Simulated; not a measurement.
**Phonons of CaF2 (Fluorite, Fm-3m) against volume**

Aim: how do the optical modes of CaF2 (Fluorite, Fm-3m) move with volume?

Calculated with an electronic-structure code; DFT LDA, scalar-relativistic, plane waves, PAW; PAW set soft_1.

## 1. Set-up

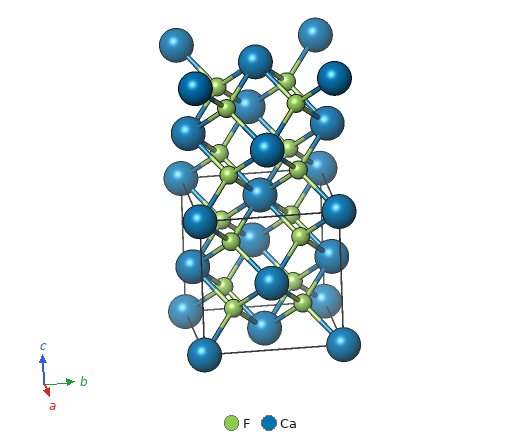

The cell as given, slightly off an axis (fluorine green, calcium blue). 1×1×2 cells are drawn. This picture shows the conventional cell, with its axes. Some periodic images of atoms are drawn too.

## 2. Bringing the structure to rest

The cell and atoms are relaxed, since residual forces and stress would shift the frequencies.

Contents of input.yaml:

```yaml
crystal:
  lattice:
    - [0.0, 2.731, 2.731]
    - [2.731, 0.0, 2.731]
    - [2.731, 2.731, 0.0]
  atoms:
    - { symbol: F, position: [0.25, 0.25, 0.25] }
    - { symbol: F, position: [0.75, 0.75, 0.75] }
    - { symbol: Ca, position: [0.0, 0.0, 0.0] }
kpoints:
  mp_grid: { grid: [8, 8, 8] }
hamiltonian:
  xc: lda
  pseudopotentials: { kind: paw, paw: { folder: soft_1 }, xc_functional: pbe }
scf:
  occupations: { method: gaussian, width: 0.02 }
output:
  forces: true
  stress: true
  eigenvalues: true
  write_density: true
  write_potential: true
  elf: true
  volumetric_format: npy
relax:
  adjacent_minimum: "off"
  f_tol: 0.005
  max_steps: 80
  cell: { stress_tol: 0.05 }
```

Launch:

```
$ dft run input.yaml --threads 4 --pin off --max-ram 10240MiB --backend cpu --events-out ev --progress --plain --runs-dir out
```

Numbers of over 12 decimals in the logs are rounded to 6 here.

The program printed:

```text
Engine: dft, aarch64-unknown-linux-gnu
Pseudopotentials: kind: paw
Pseudopotential: F, paw, valence charge 7, recommended cutoff 420 eV (normal), soft_1/F.paw
Pseudopotential: Ca, paw, valence charge 10, recommended cutoff 420 eV (normal), soft_1/Ca.paw
Functional definition: SPW92
  exchange = slater_x
  correlation = pw_c
Crystal: 3 atoms, lattice volume = 40.738 Å³
Basis set: ecut = 420 eV, 821 PW (Γ)
Bands: 16, of which v1, the nominal top of the filled ones, is band 12 counted from 1 (11 counted from 0)
Symmetry: 48 space group operations
Space group: Fm-3m (ITA 225), of the structure as read, at distance tolerance 3.4e-5 Å
k-points: 29 of 512
Non-local potential: F, projectors of the file, l = 0: 2, l = 1: 2, l = 2: 1
Non-local potential: Ca, projectors of the file, l = 0: 3, l = 1: 2, l = 2: 2
PAW form: soft (Blöchl's): semilocal exchange-correlation on the pseudo side does not see the compensation charge
PAW frozen core: F, regenerated for the run's functional, and the local potential with it (the file was generated under x = pbe(κ = 0.804, μ = 0.219515), c = pbe(β = 0.066725))
PAW frozen core: Ca, regenerated for the run's functional, and the local potential with it (the file was generated under x = pbe(κ = 0.804, μ = 0.219515), c = pbe(β = 0.066725))
PAW one-centre angular grid: F, 110 points (default); XC on 64 Gauss nodes
PAW one-centre angular grid: Ca, 110 points (default); XC on 64 Gauss nodes
Initial density: superposition of atomic densities (chi_scale 0.1, normalization cell, long waves kept (reshape's long-wave potential 0.00 eV rms))
Initial wavefunctions: pseudopotential atomic-orbital guess
Functional: x = slater, c = lda
SCF iter   1: F=—  HF=-3370.083689 eV  |F-HF|=—  |Δ(HF+E_count)|=         —  Δρ=1.79e-1  dr2=1.23e1  ethr=3.10e-3  ⟨swp⟩=6.4  Hψ=2934  notcnv=0
preconditioner: auto → none  [insulator: Δε(μ)=3.983 eV  Ē_g=15.540 eV  σ=0.020 eV  W_gap=1.00  n_scr=14 (ndim 8)  ℏωp=27.3 eV  f_vac=0.000  D(μ)=0.00/eV (n_scr^D=0)  ε∞_Penn≈4.1]
SCF iter   2: F=—  HF=-3366.688720 eV  |F-HF|=—  |Δ(HF+E_count)|=    3.39e0  Δρ=4.38e-2  dr2=4.16e-1  ethr=3.10e-3  ⟨swp⟩=3.9  Hψ=1337  notcnv=0
SCF iter   3: F=—  HF=-3366.593304 eV  |F-HF|=—  |Δ(HF+E_count)|=   9.54e-2  Δρ=1.06e-2  dr2=2.67e-2  ethr=1.73e-3  ⟨swp⟩=2.1  Hψ=764  notcnv=0
SCF iter   4: F=—  HF=-3366.600295 eV  |F-HF|=—  |Δ(HF+E_count)|=   6.99e-3  Δρ=1.59e-3  dr2=9.69e-4  ethr=1.11e-4  ⟨swp⟩=3.0  Hψ=901  notcnv=0
SCF iter   5: F=—  HF=-3366.600595 eV  |F-HF|=—  |Δ(HF+E_count)|=   2.99e-4  Δρ=2.95e-4  dr2=2.40e-5  ethr=4.04e-6  ⟨swp⟩=2.1  Hψ=930  notcnv=0
SCF iter   6: F=—  HF=-3366.600589 eV  |F-HF|=—  |Δ(HF+E_count)|=   6.04e-6  Δρ=3.20e-5  dr2=2.43e-7  ethr=9.98e-8  ⟨swp⟩=2.0  Hψ=807  notcnv=0
SCF iter   7: F=-3366.600589 eV  HF=-3366.600589 eV  |F-HF|=7.23e-9  |Δ(HF+E_count)|=   6.03e-8  Δρ=3.75e-6  dr2=7.92e-9  ethr=4.17e-10  ⟨swp⟩=8.4  Hψ=3235  notcnv=0
SCF 1 converged in 7 iterations: F = -3366.600589 eV  dr2 = 7.92e-9
  greatest PAW one-centre occupation: 0.996 electrons in one spin orbital (limit 2), on the Ca atom at site 2 (counted from 0), in its partial waves of l = 0
relax step   1: F+E_penalty+E_count = -3366.60058861 eV  Δ(F+E_penalty+E_count) = +0.000e0 eV  max|allowed force component| = 8.481e-18 eV/Å  Δτ_max = 0.0000 Å  P = -6.478 GPa  Ω = 40.738 Å³  (7 SCF iters, dr2 threshold 1.00e-7 eV, accepted)
Crystal: 3 atoms, lattice volume = 38.184 Å³
Basis set: ecut = 420 eV, 725 PW (Γ)
Initial density: handed on by an earlier stage of this run
Initial wavefunctions: those handed on with the density
iter 1 solved again at ethr=5.97e-5 eV; its pass at ethr=3.10e-3 eV (dr2=1.43e-2 eV) is discarded
SCF iter   1: F=—  HF=-3366.675612 eV  |F-HF|=—  |Δ(HF+E_count)|=         —  Δρ=4.82e-3  dr2=1.45e-2  ethr=5.97e-5  ⟨swp⟩=1.1  Hψ=2887  notcnv=0
preconditioner: auto → none  [insulator: Δε(μ)=7.235 eV  Ē_g=18.392 eV  σ=0.020 eV  W_gap=1.00  n_scr=14 (ndim 8)  ℏωp=28.2 eV  f_vac=0.088  D(μ)=0.00/eV (n_scr^D=0)  ε∞_Penn≈3.3]
SCF iter   2: F=—  HF=-3366.670103 eV  |F-HF|=—  |Δ(HF+E_count)|=   5.51e-3  Δρ=3.87e-3  dr2=2.86e-3  ethr=5.97e-5  ⟨swp⟩=2.8  Hψ=873  notcnv=0
SCF iter   3: F=—  HF=-3366.669448 eV  |F-HF|=—  |Δ(HF+E_count)|=   6.56e-4  Δρ=1.21e-3  dr2=5.36e-4  ethr=1.19e-5  ⟨swp⟩=2.0  Hψ=895  notcnv=0
SCF iter   4: F=—  HF=-3366.669308 eV  |F-HF|=—  |Δ(HF+E_count)|=   1.39e-4  Δρ=3.12e-4  dr2=2.08e-5  ethr=2.23e-6  ⟨swp⟩=2.0  Hψ=743  notcnv=0
SCF iter   5: F=—  HF=-3366.669311 eV  |F-HF|=—  |Δ(HF+E_count)|=   2.27e-6  Δρ=3.60e-5  dr2=2.26e-7  ethr=1.25e-9  ⟨swp⟩=8.0  Hψ=3435  notcnv=0
SCF iter   6: F=-3366.669311 eV  HF=-3366.669311 eV  |F-HF|=2.53e-9  |Δ(HF+E_count)|=   1.18e-7  Δρ=2.92e-6  dr2=2.89e-9  ethr=9.44e-10  ⟨swp⟩=5.8  Hψ=2672  notcnv=0
SCF 2 converged in 6 iterations: F = -3366.669311 eV  dr2 = 2.89e-9
relax step   2: F+E_penalty+E_count = -3366.66931082 eV  Δ(F+E_penalty+E_count) = -6.872e-2 eV  max|allowed force component| = 2.853e-17 eV/Å  Δτ_max = 0.0000 Å  P = -0.798 GPa  Ω = 38.184 Å³  energy of the carried Pulay correction = +8.255e-3 eV  (6 SCF iters, dr2 threshold 3.00e-7 eV, accepted)
Crystal: 3 atoms, lattice volume = 37.851 Å³
iter 1 solved again at ethr=1.06e-6 eV; its pass at ethr=3.10e-3 eV (dr2=2.55e-4 eV) is discarded
SCF iter   1: F=—  HF=-3366.671281 eV  |F-HF|=—  |Δ(HF+E_count)|=         —  Δρ=6.37e-4  dr2=2.57e-4  ethr=1.06e-6  ⟨swp⟩=2.1  Hψ=2850  notcnv=0
preconditioner: auto → none  [insulator: Δε(μ)=7.354 eV  Ē_g=18.523 eV  σ=0.020 eV  W_gap=1.00  n_scr=14 (ndim 8)  ℏωp=28.3 eV  f_vac=0.092  D(μ)=0.00/eV (n_scr^D=0)  ε∞_Penn≈3.3]
SCF iter   2: F=—  HF=-3366.671181 eV  |F-HF|=—  |Δ(HF+E_count)|=   1.00e-4  Δρ=4.95e-4  dr2=4.79e-5  ethr=1.06e-6  ⟨swp⟩=2.0  Hψ=891  notcnv=0
SCF iter   3: F=—  HF=-3366.671170 eV  |F-HF|=—  |Δ(HF+E_count)|=   1.02e-5  Δρ=1.76e-4  dr2=1.05e-5  ethr=2.00e-7  ⟨swp⟩=2.0  Hψ=783  notcnv=0
SCF iter   4: F=—  HF=-3366.671168 eV  |F-HF|=—  |Δ(HF+E_count)|=   2.73e-6  Δρ=4.41e-5  dr2=4.21e-7  ethr=4.37e-8  ⟨swp⟩=2.0  Hψ=631  notcnv=0
SCF iter   5: F=-3366.671168 eV  HF=-3366.671168 eV  |F-HF|=2.34e-9  |Δ(HF+E_count)|=   8.68e-9  Δρ=4.99e-6  dr2=4.65e-9  ethr=1.25e-9  ⟨swp⟩=8.4  Hψ=3000  notcnv=0
SCF 3 converged in 5 iterations: F = -3366.671168 eV  dr2 = 4.65e-9
relax step   3: F+E_penalty+E_count = -3366.67116772 eV  Δ(F+E_penalty+E_count) = -1.857e-3 eV  max|allowed force component| = 2.621e-17 eV/Å  Δτ_max = 0.0000 Å  P = +0.094 GPa  Ω = 37.851 Å³  energy of the carried Pulay correction = +9.372e-3 eV  (5 SCF iters, dr2 threshold 3.00e-7 eV, accepted)
[...]
relax step   4: F+E_penalty+E_count = -3366.67106057 eV  Δ(F+E_penalty+E_count) = +1.072e-4 eV  max|allowed force component| = 3.624e-17 eV/Å  Δτ_max = 0.0000 Å  P = -0.001 GPa  Ω = 37.886 Å³  energy of the carried Pulay correction = +9.255e-3 eV  (4 SCF iters, dr2 threshold 2.21e-8 eV, accepted)
[...]
relax step   5: F+E_penalty+E_count = -3366.66516117 eV  Δ(F+E_penalty+E_count) = +5.899e-3 eV  max|allowed force component| = 2.082e-17 eV/Å  Δτ_max = 0.0000 Å  P = -0.343 GPa  Ω = 37.886 Å³  stress off target by 3.43e-1 GPa  SCF on the basis re-selected at this cell (its energy is not comparable with the rows above)  (6 SCF iters)
[...]
relax step   6: F+E_penalty+E_count = -3366.66570481 eV  Δ(F+E_penalty+E_count) = -5.436e-4 eV  max|allowed force component| = 4.009e-17 eV/Å  Δτ_max = 0.0000 Å  P = +0.004 GPa  Ω = 37.760 Å³  energy of the carried Pulay correction = +4.104e-4 eV  (4 SCF iters, dr2 threshold 2.95e-7 eV, accepted)
iter 1 solved again at ethr=8.85e-7 eV; its pass at ethr=3.10e-3 eV (dr2=2.13e-4 eV) is discarded
SCF iter   1: F=—  HF=-3366.665323 eV  |F-HF|=—  |Δ(HF+E_count)|=         —  Δρ=2.85e-5  dr2=7.75e-8  ethr=8.85e-7  ⟨swp⟩=2.2  Hψ=3951  notcnv=0
eigensolver tolerance schedule: the retry pair's looser diagonalisation over-reported the residual by 2741.42 of it (diagonalisation noise at 3.61 of the residual, at the tolerance the schedule requests for it); recorded, not acted on — ethr = c·dr2/N_el stays at c = 1.0e-1
preconditioner: auto → none  [insulator: Δε(μ)=7.379 eV  Ē_g=18.548 eV  σ=0.020 eV  W_gap=1.00  n_scr=14 (ndim 8)  ℏωp=28.3 eV  f_vac=0.092  D(μ)=0.00/eV (n_scr^D=0)  ε∞_Penn≈3.3]
SCF iter   2: F=—  HF=-3366.665324 eV  |F-HF|=—  |Δ(HF+E_count)|=   1.03e-6  Δρ=1.21e-5  dr2=1.90e-8  ethr=3.23e-10  ⟨swp⟩=2.4  Hψ=846  notcnv=0
SCF iter   3: F=—  HF=-3366.665324 eV  |F-HF|=—  |Δ(HF+E_count)|=   1.52e-9  Δρ=5.26e-6  dr2=4.96e-9  ethr=7.92e-11  ⟨swp⟩=2.0  Hψ=629  notcnv=0
SCF iter   4: F=—  HF=-3366.665324 eV  |F-HF|=—  |Δ(HF+E_count)|=   1.40e-9  Δρ=1.14e-6  dr2=2.91e-10  ethr=2.06e-11  ⟨swp⟩=2.0  Hψ=783  notcnv=0
SCF iter   5: F=-3366.665324 eV  HF=-3366.665324 eV  |F-HF|=4.55e-13  |Δ(HF+E_count)|=  6.50e-11  Δρ=2.17e-7  dr2=5.82e-12  ethr=1.00e-12  ⟨swp⟩=4.0  Hψ=2212  notcnv=0
SCF 7 converged in 5 iterations: F = -3366.665324 eV  dr2 = 5.82e-12
relax step   7: F+E_penalty+E_count = -3366.66532405 eV  Δ(F+E_penalty+E_count) = +3.808e-4 eV  max|allowed force component| = 3.932e-17 eV/Å  Δτ_max = 0.0000 Å  P = -0.009 GPa  Ω = 37.760 Å³  stress off target by 8.85e-3 GPa  SCF on the basis re-selected at this cell (its energy is not comparable with the rows above)  (5 SCF iters)
basis re-selected at this cell: Δ(F+E_penalty+E_count) = +3.808e-4 eV, ΔP = -0.013 GPa vs the last step (what re-selecting the basis moved, of the pressure what is left beyond the Pulay correction that the steps carried, after the strain that the cell walked since its last selection, with what the two solves' SCF thresholds leave and, on support functions, any second-order correction that the steps lacked; it is no m [...]
SCF converged after 5 iterations
Free energy (F): -3366.665324 eV
Harris-Foulkes:  -3366.665324 eV  (|F-HF|=4.55e-13)
Internal energy: -3366.665324 eV  (E = F + TS)
E sigma→0 (E₀):  -3366.665324 eV
Fermi energy:    7.353778 eV
--- Per-component energies (eV) ---
  E_band       = -173.708034
  E_kinetic    = 650.170017
  E_local      = -1737.758397  (includes V_loc(G=0)·N_el)
  E_nonlocal   = 272.366246
  E_hartree    = 609.317918
  E_xc         = -278.946263
  E_vxc        = -355.805439  (∫ρ·V_xc dr)
  E_paw        = -1207.081408  (= ΣΔE_a)
  E_vpaw       = -221.317699  (= ΣTr[D̂ρ^β])
  E_aug_tail   = 0.001427  (compensation charges beyond the density's cutoff)
  E_ewald      = -1675.244535
  E_core_change = 0.509669  (= ΣΔE_core)
  E_smearing   = -0.000000  (= −TS)
  E_closure    = -0.000000  (closes the sum)
  Σ components = -3366.665324   (vs F -3366.665324, Δ=0.00e0)
--- Forces (eV/Å), atoms counted from 1 ---
  atom   1  F     -0.00000000     0.00000000    -0.00000000
  atom   2  F      0.00000000     0.00000000    -0.00000000
  atom   3  Ca    -0.00000000     0.00000000    -0.00000000
  max |Σ_I F_I| component: 2.20e-17 eV/Å
--- Stress (GPa, compression-positive) ---
       -0.008849      -0.000000      -0.000000
       -0.000000      -0.008849      -0.000000
       -0.000000      -0.000000      -0.008849
  P = ⅓ Tr σ = -0.0088 GPa (-0.088 kbar)
--- Band table (eV; the first three rows and the last of 29) ---
  k-point 0: bands = [... 8 lower, 1.2480, 3.3924, 3.3924, 3.3924, 11.0432, 12.9857, 12.9857, 15.4658]
  k-point 1: bands = [... 8 lower, 1.4060, 3.1872, 3.3106, 3.3106, 11.4616, 13.0275, 13.0275, 15.2935]
  k-point 2: bands = [... 8 lower, 1.7776, 2.7606, 3.1069, 3.1069, 12.3835, 13.1244, 13.1244, 15.0115]
  k-point 28: bands = [... 8 lower, 2.5204, 2.5204, 3.3390, 3.5610, 12.1030, 13.6812, 13.9825, 13.9825]
--- Relaxed structure (5 steps of the walk, 5 accepted, 2 SCFs on fresh bases) ---
  F+E_penalty+E_count = -3366.66532405 eV   max|allowed force component| = 3.932e-17 eV/Å   (the final SCF, on the basis selected at the relaxed cell)
  cell:  # Å, volume = 37.7599 Å³
    - [0, 2.662769, 2.662769]
    - [2.662769, 0, 2.662769]
    - [2.662769, 2.662769, 0]
  atoms:
    - { symbol: F, position: [0.250000, 0.250000, 0.250000] }
    - { symbol: F, position: [0.750000, 0.750000, 0.750000] }
    - { symbol: Ca, position: [0, 0, 0] }
```

Elapsed: 3.4 s, on 4 threads of Arm Neoverse V1, shared host; peak memory 0.29 GiB.

Step by step:

```csv
step,energy less that of the first step (eV),largest force component (eV/Å),pressure (GPa),volume (Å³)
1,0.0000,0.0000,-6.48,40.74
2,-0.0687,0.0000,-0.80,38.18
3,-0.0706,0.0000,0.09,37.85
4,-0.0705,0.0000,0.00,37.89
5*,-0.0646,0.0000,-0.34,37.89
6,-0.0651,0.0000,0.00,37.76
7*,-0.0647,0.0000,-0.01,37.76
```

Relaxation steps marked * repeat the geometry before them on a plane-wave basis chosen anew for their cell, so energy and pressure can jump there.

The run keeps the 48 symmetry operations that it works with, so distortions that break them were not tested.

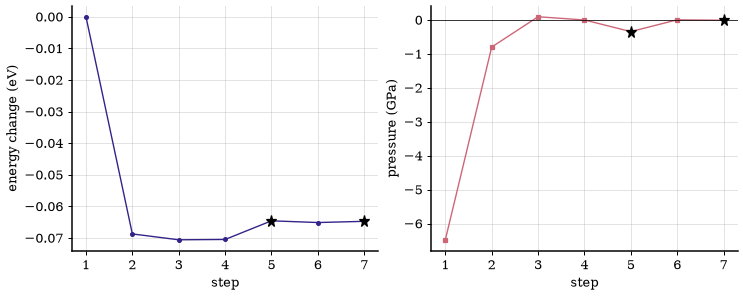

Energy and pressure along the relaxation. Stars mark steps on a basis chosen anew.

```csv
"conventional cell, symmetrised",before,after,change
a (Å),5.462,5.326,-2.5 %
b (Å),5.462,5.326,-2.5 %
c (Å),5.462,5.326,-2.5 %
volume (Å³/atom),13.58,12.59,-7.3 %
```

The relaxed structure:

```cif
data_structure
_symmetry_space_group_name_H-M 'P 1'
_symmetry_Int_Tables_number 1
_cell_length_a 3.7657
_cell_length_b 3.7657
_cell_length_c 3.7657
_cell_angle_alpha 60.000
_cell_angle_beta 60.000
_cell_angle_gamma 60.000
_cell_volume 37.76
loop_
_atom_site_label
_atom_site_type_symbol
_atom_site_fract_x
_atom_site_fract_y
_atom_site_fract_z
_atom_site_occupancy
F1 F 0.25000 0.25000 0.25000 1
F2 F 0.75000 0.75000 0.75000 1
Ca3 Ca 0.00000 0.00000 0.00000 1
```

This step gave:

```
pressure          : -0.008849 GPa
gap on the k-mesh : 7.379 eV
volume per atom   : 12.59 Å³
```

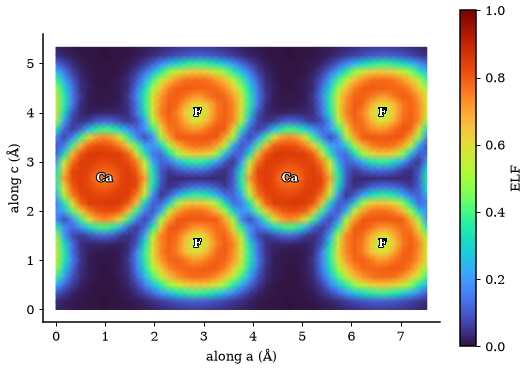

ELF in the ac plane of a cell with a along [110], b along [-110] and c along [001] of the cube at fractional y = 0.000, with atoms of F and Ca within 0.2 Å of it. It is the smooth field of the valence electrons, not physical close to the nuclei. The map starts off the cell's origin, so that atoms lie inside it.

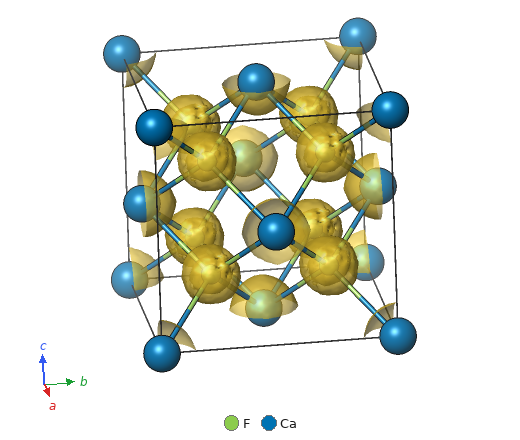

Surface of ELF = 0.78.

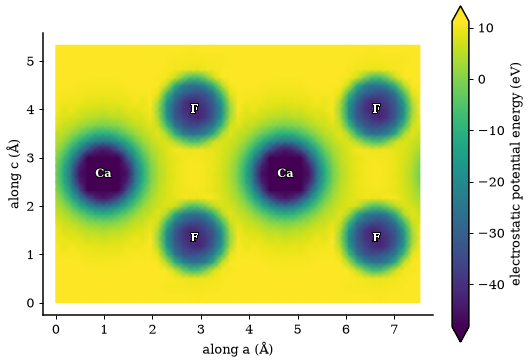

Electrostatic potential energy in the ac plane of a cell with a along [110], b along [-110] and c along [001] of the cube at fractional y = 0.000, with atoms of F and Ca within 0.2 Å of it. With pseudopotentials it is smooth inside the atoms' cores, unlike the true potential. The map starts off the cell's origin, so that atoms lie inside it.

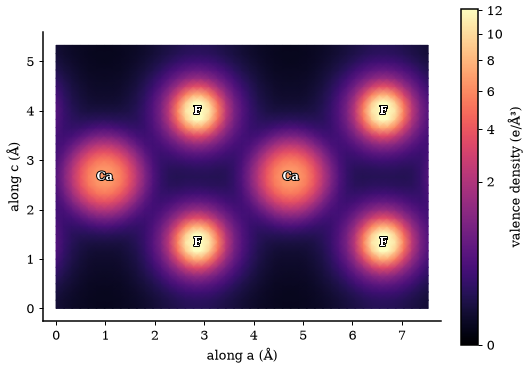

Valence density in the ac plane of a cell with a along [110], b along [-110] and c along [001] of the cube at fractional y = 0.000, with atoms of F and Ca within 0.2 Å of it. It is the smooth field of the valence electrons, not physical close to the nuclei. The map starts off the cell's origin, so that atoms lie inside it. The colour scale is stretched toward low values.

In this step the volume went from 13.58 to 12.59 Å³/atom.

## 3. Tight relaxation

Phonons need small forces and stress, so the relaxation is finished with tight tolerances on 8×8×8 k points.

input.yaml, the sections that differ from step 2:

```yaml
crystal:
  lattice:
    - [0.0, 2.6627689205, 2.6627689205]
    - [2.6627689205, 0.0, 2.6627689205]
    - [2.6627689205, 2.6627689205, 0.0]
  atoms:
    - { symbol: F, position: [0.25, 0.25, 0.25] }
    - { symbol: F, position: [0.75, 0.75, 0.75] }
    - { symbol: Ca, position: [0.0, 0.0, 0.0] }
scf:
  occupations: { method: fixed }
output:
  forces: true
  stress: true
  eigenvalues: true
relax:
  adjacent_minimum: "off"
  f_tol: 0.001
  max_steps: 60
  cell: { stress_tol: 0.01 }
# kpoints, hamiltonian: as in step 2
```

The program printed:

```text
[...]
Crystal: 3 atoms, lattice volume = 37.760 Å³
Basis set: ecut = 420 eV, 725 PW (Γ)
Bands: 16, of which v1, the nominal top of the filled ones, is band 12 counted from 1 (11 counted from 0)
Symmetry: 48 space group operations
[...]
k-points: 29 of 512
[...]
--- Relaxed structure (1 steps of the walk, 1 accepted, 1 SCFs on fresh bases) ---
[...]
cell:  # Å, volume = 37.7599 Å³
    - [0.0, 2.6627689205, 2.6627689205]
    - [2.6627689205, 0.0, 2.6627689205]
    - [2.6627689205, 2.6627689205, 0.0]
  atoms:
    - { symbol: F, position: [0.25, 0.25, 0.25] }
    - { symbol: F, position: [0.75, 0.75, 0.75] }
    - { symbol: Ca, position: [0.0, 0.0, 0.0] }
[key lines of the parts left out:]
SCF converged after 6 iterations
Free energy (F): -3366.665324 eV
Fermi energy:    3.664293 eV
P = ⅓ Tr σ = -0.0088 GPa (-0.088 kbar)
```

Elapsed: 1.1 s, on 4 threads; peak memory 0.28 GiB; 3.4 s of CPU time.

Little changed from the start: no atom moved by 0.005 Å and no cell edge by 0.1 %.

This step gave:

```
pressure : -0.008845 GPa
```

The forces vanish by symmetry and the pressure is -0.009 GPa, within the tolerances set. The cell now holds 12.59 Å³/atom.

(Part 1 of 3 ends here.)

[Logs are printed without paths, hosts, clocks, repeated set-up lines and the standing remarks that a program may print on its own settings, such as how far it seeks lower states.]

[Hosts, paths, dates, database ids (printed as entryN), source tags and the programs' standing remarks are cut or masked in the printed files.]
